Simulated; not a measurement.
# Os (P6_3/mmc, 2 atoms in the cell): cost and accuracy of phonon frequencies

Which level is worth its cost for the vibrations of Os (P6_3/mmc, 2 atoms in the cell)?

Program: an electronic-structure code. Level of theory: DFT PBEsol, scalar-relativistic, plane waves, PAW, in the first sound run; inputs show where later runs differ. Results are calculated unless marked as measured.

## (1) The structure

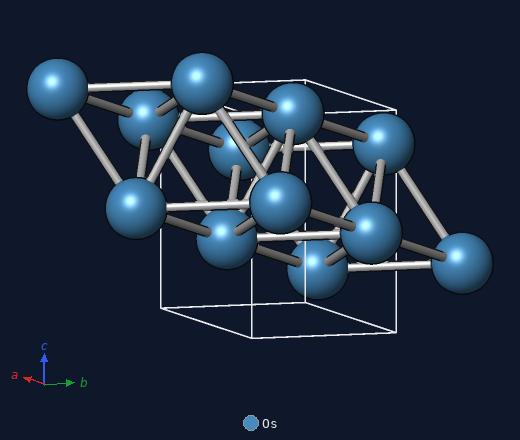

The cell as given, from a free direction (osmium blue). 3×2×1 cells are drawn.

## (2) Bringing the structure to rest

Harmonic phonons are second derivatives at a point where the forces vanish, and they are wanted at zero stress, so atoms and cell are relaxed first.

File input.yaml:

```yaml
crystal:
  lattice:
    - [2.7341, 0.0, 0.0]
    - [-1.36705, 2.3678000565, 0.0]
    - [0.0, 0.0, 4.3197]
  atoms:
    - { symbol: Os, position: [0.3333333333, 0.6666666667, 0.25] }
    - { symbol: Os, position: [0.6666666667, 0.3333333333, 0.75] }
kpoints:
  mp_grid: { grid: [18, 18, 10] }
hamiltonian:
  xc: pbesol
scf:
  occupations: { method: gaussian, width: 0.1 }
output:
  forces: true
  stress: true
  eigenvalues: true
relax:
  adjacent_minimum: "off"
  f_tol: 0.005
  max_steps: 80
  cell: { stress_tol: 0.05 }
```

Command:

```sh
> dft run input.yaml --threads 4 --pin off --max-ram 16384MiB --backend cpu --events-out ev --progress --plain --runs-dir out
```

Numbers of over 12 decimals in the logs are rounded to 6 here.

The log of the run:

```text
Engine: dft, aarch64-unknown-linux-gnu
Pseudopotentials: kind: paw
Pseudopotential: Os, paw, valence charge 16, recommended cutoff 420 eV (normal), Os.paw
Functional definition: PBEsol
  exchange = pbesol_x
  correlation = pbesol_c
Crystal: 2 atoms, lattice volume = 27.965 Å³
Basis set: ecut = 420 eV, 537 PW (Γ), exchange–correlation on 40×40×60 points (8 copies of the dense FFT grid, shifted against one another)
Bands: 20, of which v1, the nominal top of the filled ones, is band 16 counted from 1 (15 counted from 0)
Symmetry: 24 space group operations
Space group: P63/mmc (ITA 194), of the structure as read, at distance tolerance 3.0e-5 Å
k-points: 222 of 3240
Non-local potential: Os, projectors of the file, l = 0: 3, l = 1: 2, l = 2: 2, l = 3: 1
PAW form: soft (Blöchl's): semilocal exchange-correlation on the pseudo side does not see the compensation charge
PAW frozen core: Os, regenerated for the run's functional, and the local potential with it (the file was generated under x = pbe(κ = 0.804, μ = 0.219515), c = pbe(β = 0.066725))
PAW one-centre angular grid: Os, 590 points (default); XC on 64 Gauss nodes
Initial density: superposition of atomic densities (neutral atoms: chi_scale 0, normalization atom), corrected by the library's trained network
Initial wavefunctions: pseudopotential atomic-orbital guess
Functional: x = pbesol(κ = 0.804, μ = 0.123457), c = pbesol(β = 0.046)
SCF iter   1: F=—  HF=-22502.118980 eV  |F-HF|=—  |Δ(HF+E_count)|=         —  Δρ=1.07e-2  dr2=1.50e-2  ethr=1.77e-3  ⟨swp⟩=4.6  Hψ=17261  notcnv=0
preconditioner: auto → none  [metal: Δε(μ)=0.009 eV  Ē_g=6.896 eV  σ=0.100 eV  W_gap=0.05  n_scr=8 (ndim 8)  ℏωp=28.1 eV  f_vac=0.000  D(μ)=1.52/eV (n_scr^D=22)  sad-step TF]
SCF iter   2: F=—  HF=-22502.118432 eV  |F-HF|=—  |Δ(HF+E_count)|=   5.48e-4  Δρ=6.08e-3  dr2=4.67e-3  ethr=4.70e-5  ⟨swp⟩=1.1  Hψ=6362  notcnv=0
SCF iter   3: F=—  HF=-22502.118205 eV  |F-HF|=—  |Δ(HF+E_count)|=   2.27e-4  Δρ=3.03e-4  dr2=1.62e-5  ethr=1.46e-5  ⟨swp⟩=2.0  Hψ=6066  notcnv=0
SCF iter   4: F=—  HF=-22502.118223 eV  |F-HF|=—  |Δ(HF+E_count)|=   1.86e-5  Δρ=4.98e-5  dr2=5.60e-7  ethr=5.05e-8  ⟨swp⟩=2.0  Hψ=6298  notcnv=0
iter 5 did not close the SCF: its close was put off for the readings that it lacked (scf_convergence_deferred on its scf_iter line)
SCF iter   5: F=-22502.118223 eV  HF=-22502.118223 eV  |F-HF|=4.65e-9  |Δ(HF+E_count)|=   1.54e-7  Δρ=6.68e-6  dr2=8.84e-9  ethr=1.75e-9  ⟨swp⟩=2.0  Hψ=6176  notcnv=0
SCF iter   6: F=-22502.118223 eV  HF=-22502.118223 eV  |F-HF|=1.24e-10  |Δ(HF+E_count)|=   1.89e-9  Δρ=1.16e-6  dr2=2.22e-10  ethr=2.76e-11  ⟨swp⟩=2.7  Hψ=13805  notcnv=0
SCF 1 converged in 6 iterations: F = -22502.118223 eV  dr2 = 2.22e-10
  greatest PAW one-centre occupation: 1.000 electrons in one spin orbital (limit 2), on the Os atom at site 1 (counted from 0), in its partial waves of l = 0
relax step   1: F+E_penalty+E_count = -22502.11822333 eV  Δ(F+E_penalty+E_count) = +0.000e0 eV  max|allowed force component| = 1.434e-16 eV/Å  Δτ_max = 0.0000 Å  P = -2.759 GPa  Ω = 27.965 Å³  (6 SCF iters, dr2 threshold 1.00e-7 eV, accepted)
Crystal: 2 atoms, lattice volume = 27.400 Å³
Initial density: handed on by an earlier stage of this run
Initial wavefunctions: those handed on with the density
iter 1 solved again at ethr=2.35e-7 eV; its pass at ethr=3.10e-3 eV (dr2=7.53e-5 eV) is discarded
SCF iter   1: F=—  HF=-22502.112660 eV  |F-HF|=—  |Δ(HF+E_count)|=         —  Δρ=8.84e-4  dr2=7.90e-5  ethr=2.35e-7  ⟨swp⟩=2.4  Hψ=26086  notcnv=0
preconditioner: auto → none  [metal: Δε(μ)=0.022 eV  Ē_g=7.059 eV  σ=0.100 eV  W_gap=0.12  n_scr=8 (ndim 8)  ℏωp=28.4 eV  f_vac=0.000  D(μ)=1.43/eV (n_scr^D=22)]
SCF iter   2: F=—  HF=-22502.112712 eV  |F-HF|=—  |Δ(HF+E_count)|=   5.21e-5  Δρ=4.19e-4  dr2=1.57e-5  ethr=2.35e-7  ⟨swp⟩=1.0  Hψ=4440  notcnv=0
iter 3 did not close the SCF: its close was put off for the readings that it lacked (scf_convergence_deferred on its scf_iter line)
SCF iter   3: F=-22502.112726 eV  HF=-22502.112726 eV  |F-HF|=9.89e-8  |Δ(HF+E_count)|=   1.34e-5  Δρ=2.85e-5  dr2=1.70e-7  ethr=4.92e-8  ⟨swp⟩=1.0  Hψ=4490  notcnv=0
iter 4 did not close the SCF: its close was put off for the readings that it lacked (scf_convergence_deferred on its scf_iter line)
SCF iter   4: F=-22502.112726 eV  HF=-22502.112726 eV  |F-HF|=1.51e-9  |Δ(HF+E_count)|=   2.47e-8  Δρ=6.11e-6  dr2=2.09e-9  ethr=5.32e-10  ⟨swp⟩=2.0  Hψ=7539  notcnv=0
iter 5 did not close the SCF: its close was put off for the readings that it lacked (scf_convergence_deferred on its scf_iter line)
SCF iter   5: F=-22502.112726 eV  HF=-22502.112726 eV  |F-HF|=1.09e-11  |Δ(HF+E_count)|=   1.65e-9  Δρ=1.02e-6  dr2=7.55e-11  ethr=6.53e-12  ⟨swp⟩=2.1  Hψ=7814  notcnv=0
SCF iter   6: F=-22502.112726 eV  HF=-22502.112726 eV  |F-HF|=7.28e-12  |Δ(HF+E_count)|=  3.64e-12  Δρ=8.55e-8  dr2=1.13e-12  ethr=1.00e-12  ⟨swp⟩=1.0  Hψ=9768  notcnv=0
SCF 2 converged in 6 iterations: F = -22502.112726 eV  dr2 = 1.13e-12
relax step   2: F+E_penalty+E_count = -22502.11272561 eV  Δ(F+E_penalty+E_count) = +5.498e-3 eV  max|allowed force component| = 2.267e-16 eV/Å  Δτ_max = 0.0000 Å  P = +6.144 GPa  Ω = 27.400 Å³  energy of the carried Pulay correction = +2.561e-4 eV  (6 SCF iters, dr2 threshold 2.00e-7 eV, rejected (line search))
Crystal: 2 atoms, lattice volume = 27.788 Å³
iter 1 solved again at ethr=1.14e-7 eV; its pass at ethr=3.10e-3 eV (dr2=3.64e-5 eV) is discarded
SCF iter   1: F=—  HF=-22502.119864 eV  |F-HF|=—  |Δ(HF+E_count)|=         —  Δρ=6.08e-4  dr2=3.80e-5  ethr=1.14e-7  ⟨swp⟩=2.1  Hψ=26232  notcnv=0
preconditioner: auto → none  [metal: Δε(μ)=0.020 eV  Ē_g=6.929 eV  σ=0.100 eV  W_gap=0.11  n_scr=8 (ndim 8)  ℏωp=28.2 eV  f_vac=0.000  D(μ)=1.48/eV (n_scr^D=22)]
SCF iter   2: F=—  HF=-22502.119899 eV  |F-HF|=—  |Δ(HF+E_count)|=   3.44e-5  Δρ=2.88e-4  dr2=7.58e-6  ethr=1.14e-7  ⟨swp⟩=1.0  Hψ=4440  notcnv=0
SCF iter   3: F=—  HF=-22502.119904 eV  |F-HF|=—  |Δ(HF+E_count)|=   5.15e-6  Δρ=2.14e-5  dr2=1.00e-7  ethr=2.37e-8  ⟨swp⟩=1.0  Hψ=4440  notcnv=0
SCF iter   4: F=—  HF=-22502.119905 eV  |F-HF|=—  |Δ(HF+E_count)|=   1.15e-6  Δρ=4.08e-6  dr2=9.00e-10  ethr=3.13e-10  ⟨swp⟩=2.0  Hψ=7594  notcnv=0
SCF iter   5: F=—  HF=-22502.119905 eV  |F-HF|=—  |Δ(HF+E_count)|=  9.71e-10  Δρ=8.25e-7  dr2=4.39e-11  ethr=2.81e-12  ⟨swp⟩=2.2  Hψ=7898  notcnv=0
SCF iter   6: F=-22502.119905 eV  HF=-22502.119905 eV  |F-HF|=0.00e0  |Δ(HF+E_count)|=  1.09e-11  Δρ=7.16e-8  dr2=7.27e-13  ethr=1.00e-12  ⟨swp⟩=5.0  Hψ=17787  notcnv=0
SCF 3 converged in 6 iterations: F = -22502.119905 eV  dr2 = 7.27e-13
relax step   3: F+E_penalty+E_count = -22502.11990502 eV  Δ(F+E_penalty+E_count) = -1.682e-3 eV  max|allowed force component| = 4.348e-16 eV/Å  Δτ_max = 0.0000 Å  P = -0.074 GPa  Ω = 27.788 Å³  energy of the carried Pulay correction = +7.991e-5 eV  (6 SCF iters, accepted)
[...]
relax step   4: F+E_penalty+E_count = -22502.11990843 eV  Δ(F+E_penalty+E_count) = -3.414e-6 eV  max|allowed force component| = 3.747e-16 eV/Å  Δτ_max = 0.0000 Å  P = +0.001 GPa  Ω = 27.783 Å³  energy of the carried Pulay correction = +8.212e-5 eV  (6 SCF iters, dr2 threshold 1.72e-8 eV, accepted)
Initial wavefunctions: pseudopotential atomic-orbital guess (no wavefunctions were taken with the density)
iter 1 solved again at ethr=7.72e-9 eV; its pass at ethr=3.10e-3 eV (dr2=2.47e-6 eV) is discarded
SCF iter   1: F=—  HF=-22502.119803 eV  |F-HF|=—  |Δ(HF+E_count)|=         —  Δρ=1.98e-5  dr2=1.71e-8  ethr=7.72e-9  ⟨swp⟩=3.5  Hψ=31321  notcnv=0
SCF iter   2: F=—  HF=-22502.119821 eV  |F-HF|=—  |Δ(HF+E_count)|=   1.80e-5  Δρ=9.26e-6  dr2=3.32e-9  ethr=5.33e-11  ⟨swp⟩=2.4  Hψ=7676  notcnv=0
SCF iter   3: F=—  HF=-22502.119821 eV  |F-HF|=—  |Δ(HF+E_count)|=  2.58e-10  Δρ=7.10e-7  dr2=3.48e-11  ethr=1.04e-11  ⟨swp⟩=2.8  Hψ=7211  notcnv=0
iter 4 did not close the SCF: its close was put off for the readings that it lacked (scf_convergence_deferred on its scf_iter line)
SCF iter   4: F=-22502.119821 eV  HF=-22502.119821 eV  |F-HF|=7.28e-12  |Δ(HF+E_count)|=  1.09e-11  Δρ=1.66e-7  dr2=1.62e-12  ethr=1.00e-12  ⟨swp⟩=1.0  Hψ=4440  notcnv=0
iter 5 did not close the SCF: its close was put off for the readings that it lacked (scf_convergence_deferred on its scf_iter line)
SCF iter   5: F=-22502.119821 eV  HF=-22502.119821 eV  |F-HF|=7.28e-12  |Δ(HF+E_count)|=  7.28e-12  Δρ=1.66e-8  dr2=5.45e-14  ethr=1.00e-12  ⟨swp⟩=1.0  Hψ=4440  notcnv=0
iter 6 did not close the SCF: its close was put off for the readings that it lacked (scf_convergence_deferred on its scf_iter line)
SCF iter   6: F=-22502.119821 eV  HF=-22502.119821 eV  |F-HF|=3.64e-12  |Δ(HF+E_count)|=  3.64e-12  Δρ=2.66e-9  dr2=3.55e-16  ethr=1.00e-12  ⟨swp⟩=1.0  Hψ=4440  notcnv=0
iter 7 did not close the SCF: its close was put off for the readings that it lacked (scf_convergence_deferred on its scf_iter line)
SCF iter   7: F=-22502.119821 eV  HF=-22502.119821 eV  |F-HF|=0.00e0  |Δ(HF+E_count)|=  3.64e-12  Δρ=1.15e-9  dr2=2.55e-16  ethr=1.00e-12  ⟨swp⟩=1.0  Hψ=4440  notcnv=0
SCF iter   8: F=-22502.119821 eV  HF=-22502.119821 eV  |F-HF|=0.00e0  |Δ(HF+E_count)|=    0.00e0  Δρ=1.64e-10  dr2=3.69e-18  ethr=1.00e-12  ⟨swp⟩=2.0  Hψ=10690  notcnv=0
SCF 5 converged in 8 iterations: F = -22502.119821 eV  dr2 = 3.69e-18
relax step   5: F+E_penalty+E_count = -22502.11982061 eV  Δ(F+E_penalty+E_count) = +8.782e-5 eV  max|allowed force component| = 3.978e-16 eV/Å  Δτ_max = 0.0000 Å  P = +0.007 GPa  Ω = 27.783 Å³  stress off target by 7.24e-3 GPa  SCF on the basis re-selected at this cell (its energy is not comparable with the rows above)  (8 SCF iters)
basis re-selected at this cell: Δ(F+E_penalty+E_count) = +8.782e-5 eV, ΔP = +0.005 GPa vs the last step (what re-selecting the basis moved, of the pressure what is left beyond the Pulay correction that the steps carried, after the strain that the cell walked since its last selection, with what the two solves' SCF thresholds leave and, on support functions, any second-order correction that the steps lacked; it is no m [...]
SCF converged after 8 iterations
Free energy (F): -22502.119821 eV
Harris-Foulkes:  -22502.119821 eV  (|F-HF|=0.00e0)
Internal energy: -22502.112414 eV  (E = F + TS)
E sigma→0 (E₀):  -22502.116117 eV
Entropy (-TS):   -0.007407 eV (-3.703 meV/atom)
Fermi energy:    26.055629 eV
--- Per-component energies (eV) ---
  E_band       = -128.983554
  E_kinetic    = 1124.870416
  E_local      = -1557.927092  (includes V_loc(G=0)·N_el)
  E_nonlocal   = 2.743048
  E_hartree    = 646.866514
  E_xc         = -530.940874
  E_vxc        = -568.158201  (∫ρ·V_xc dr)
  E_paw        = -17759.956364  (= ΣΔE_a)
  E_vpaw       = -424.244595  (= ΣTr[D̂ρ^β])
  E_aug_tail   = -0.000159  (compensation charges beyond the density's cutoff)
  E_ewald      = -4428.263770
  E_core_change = 0.495866  (= ΣΔE_core)
  E_smearing   = -0.007407  (= −TS)
  E_closure    = -0.000000  (closes the sum)
  Σ components = -22502.119821   (vs F -22502.119821, Δ=0.00e0)
--- Forces (eV/Å), atoms counted from 1 ---
  atom   1  Os     0.00000000    -0.00000000    -0.00000000
  atom   2  Os    -0.00000000     0.00000000     0.00000000
  max |Σ_I F_I| component: 0.00e0 eV/Å
--- Stress (GPa, compression-positive) ---
        0.006241      -0.000000       0.000000
       -0.000000       0.006241      -0.000000
        0.000000      -0.000000       0.007238
  P = ⅓ Tr σ = 0.0066 GPa (0.066 kbar)
--- Band table (eV; the first three rows and the last of 222) ---
  k-point 0: bands = [... 12 lower, 23.2094, 23.8135, 23.8135, 24.4910, 24.4910, 26.0461, 27.7779, 27.7779]
  k-point 1: bands = [... 12 lower, 23.1351, 23.7298, 23.7298, 24.6846, 24.6846, 25.6308, 27.7965, 27.7965]
  k-point 2: bands = [... 12 lower, 22.9338, 23.5131, 23.5131, 24.6620, 25.1568, 25.1568, 27.8059, 27.8059]
  k-point 221: bands = [... 12 lower, 22.5854, 22.5854, 24.6692, 24.6692, 27.7170, 27.7170, 34.4674, 34.4674]
--- Relaxed structure (4 steps of the walk, 3 accepted, 1 SCFs on fresh bases) ---
  F+E_penalty+E_count = -22502.11982061 eV   max|allowed force component| = 3.978e-16 eV/Å   (the final SCF, on the basis selected at the relaxed cell)
  cell:  # Å, volume = 27.7826 Å³
    - [2.727213, 0, 0]
    - [-1.363607, 2.361836, 0]
    - [0, 0, 4.313245]
  atoms:
    - { symbol: Os, position: [0.333333, 0.666667, 0.25] }
    - { symbol: Os, position: [0.666667, 0.333333, 0.750000] }
```

The job ended after 13 s (4 threads of Arm Neoverse N1, shared host; peak memory 0.41 GiB).

The steps of the relaxation:

```
step  energy less that of the first step (eV)  largest force component (eV/Å)  pressure (GPa)  volume (Å³)
   1                                   0.0000                          0.0000           -2.76        27.96
   2                                   0.0055                          0.0000            6.14        27.40
   3                                  -0.0017                          0.0000           -0.07        27.79
   4                                  -0.0017                          0.0000            0.00        27.78
  5*                                  -0.0016                          0.0000            0.01        27.78
```

Relaxation steps marked * repeat the geometry before them on a plane-wave basis chosen anew for their cell, so energy and pressure can jump there. Relaxation step 2 was tried and not accepted.

The run keeps the 24 symmetry operations that it works with, so distortions that break them were not tested.

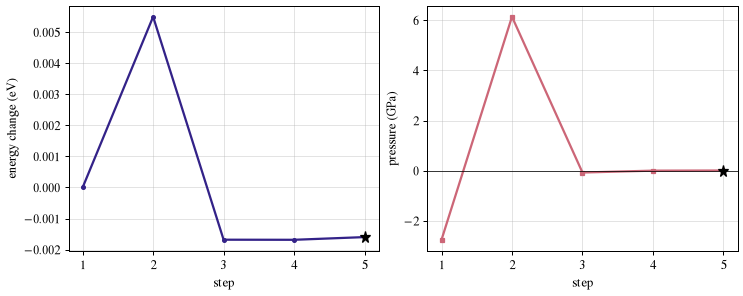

Energy and pressure along the relaxation. Stars mark steps on a basis chosen anew.

```
conventional cell, symmetrised  before  after  change
                         a (Å)   2.734  2.727  -0.3 %
                         b (Å)   2.734  2.727  -0.3 %
                         c (Å)   4.320  4.313  -0.1 %
              volume (Å³/atom)   13.98  13.89  -0.7 %
```

Final coordinates:

```
Os
1.0
     2.72721    0.00000    0.00000
    -1.36361    2.36184    0.00000
     0.00000    0.00000    4.31324
Os
2
Direct
  0.33333 0.66667 0.25000
  0.66667 0.33333 0.75000
```

Numbers from this step:

```yaml
pressure: 0.006573 GPa
volume_per_atom: 13.89 Å³
gap_on_the_k_mesh: 0 eV
```

In this step the volume went from 13.98 to 13.89 Å³/atom.

## (3) Relaxing to small forces for the phonons

Phonons need a cell at rest on their own settings, so the relaxation is repeated with tight tolerances on forces and stress, using the mesh and the filling of the phonon run that follows.

File input.yaml:

```yaml
crystal:
  lattice:
    - [2.7272132493, 0.0, 0.0]
    - [-1.3636066246, 2.3618359554, 0.0]
    - [0.0, 0.0, 4.3132446887]
  atoms:
    - { symbol: Os, position: [0.3333333333, 0.6666666667, 0.25] }
    - { symbol: Os, position: [0.6666666667, 0.3333333333, 0.75] }
kpoints:
  mp_grid: { grid: [18, 18, 12] }
hamiltonian:
  xc: pbesol
scf:
  occupations: { method: methfessel_paxton, width: 0.2 }
output:
  forces: true
  stress: true
  eigenvalues: true
relax:
  adjacent_minimum: "off"
  f_tol: 0.001
  max_steps: 60
  cell: { stress_tol: 0.01 }
```

The log of the run:

```text
[...]
Crystal: 2 atoms, lattice volume = 27.783 Å³
Basis set: ecut = 420 eV, 537 PW (Γ), exchange–correlation on 40×40×60 points (8 copies of the dense FFT grid, shifted against one another)
Bands: 20, of which v1, the nominal top of the filled ones, is band 16 counted from 1 (15 counted from 0)
Symmetry: 24 space group operations
[...]
k-points: 259 of 3888
[...]
k-point 258: bands = [... 12 lower, 22.5886, 22.5886, 24.6738, 24.6738, 27.7159, 27.7159, 34.4679, 34.4679]
--- Relaxed structure (3 steps of the walk, 2 accepted, 1 SCFs on fresh bases) ---
[...]
cell:  # Å, volume = 27.7802 Å³
    - [2.727830, -2.88740490604402e-11, 0]
    - [-1.363915, 2.362370, 0]
    - [0, 0, 4.310920]
  atoms:
    - { symbol: Os, position: [0.333333, 0.666667, 0.250000] }
    - { symbol: Os, position: [0.666667, 0.333333, 0.750000] }
[key lines of the parts left out:]
SCF converged after 4 iterations
Free energy (F): -22502.119388 eV
Fermi energy:    26.061484 eV
P = ⅓ Tr σ = -0.0004 GPa (-0.004 kbar)
```

The job ended after 12 s (4 threads; peak memory 0.42 GiB; 42 s of CPU time).

Little changed from the start: no atom moved by 0.005 Å and no cell edge by 0.1 %.

This step gave:

```
pressure : -3.97e-4 GPa
```

The forces vanish by symmetry and the pressure is 0.000 GPa, within the tolerances set. The cell now holds 13.89 Å³/atom.

(Part 1 of 3 ends here.)

[Logs are printed without paths, hosts, clocks, repeated set-up lines and the standing remarks that a program may print on its own settings, such as how far it seeks lower states.]

[Hosts, paths, dates, database ids (printed as entryN), source tags and the programs' standing remarks are cut or masked in the printed files.]
